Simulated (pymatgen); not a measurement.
# X-ray and neutron powder patterns of Cd₂Ru₂O₇

Cd₂Ru₂O₇ in the tetragonal space group I4₁/amd, with a = 7.182 Å and c = 10.138 Å (computed by DFT). The two patterns below are simulations from the same structure, for Cu Kα radiation (1.5418 Å) and neutrons of 1.622 Å (without magnetic scattering). The axis Q = 4π sin θ/λ doesn’t depend on the wavelength, so lines of the same planes stand at the same place.

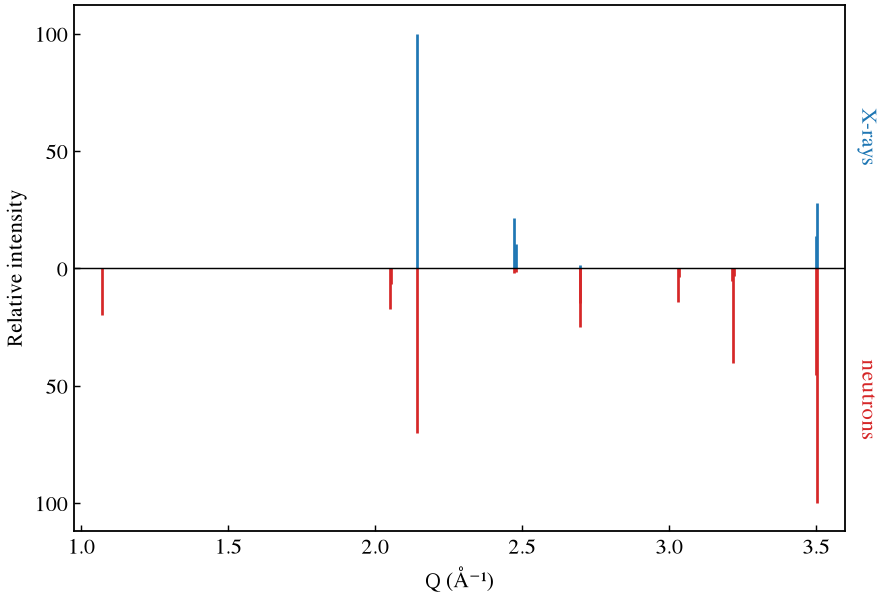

In the range that both cover, (202) (d = 2.930 Å) is the strongest line with X-rays and (224) (d = 1.794 Å) with neutrons. (224) goes from 28 % with X-rays to 100 % with neutrons. (202) goes from 100 % with X-rays to 70 % with neutrons. X-rays scatter from electrons, so Cd with 48 of them outweighs O with 8, and the atoms' scattering falls off towards high Q. Neutrons scatter from nuclei, without such a fall-off, and with scattering lengths that have nothing to do with the number of electrons: 4.9 fm for Cd, 7.0 fm for Ru and 5.8 fm for O. The X-ray pattern was computed with B factors of 0.5 to 1.1 Å², the neutron pattern with B factors of 0.4 to 0.8 Å². Both patterns are scaled to their strongest line in the range shown; lines under about 1 % are missing. The run says nothing on whether this crystal structure is the stable one.

Wall times of the underlying runs (pymatgen, Cd2Ru2O7), all on 1 thread of Arm Neoverse V2, shared host:

| run | wall time |
| --- | --- |
| X-ray powder pattern | 1.2 s |
| neutron powder pattern | 1.2 s |
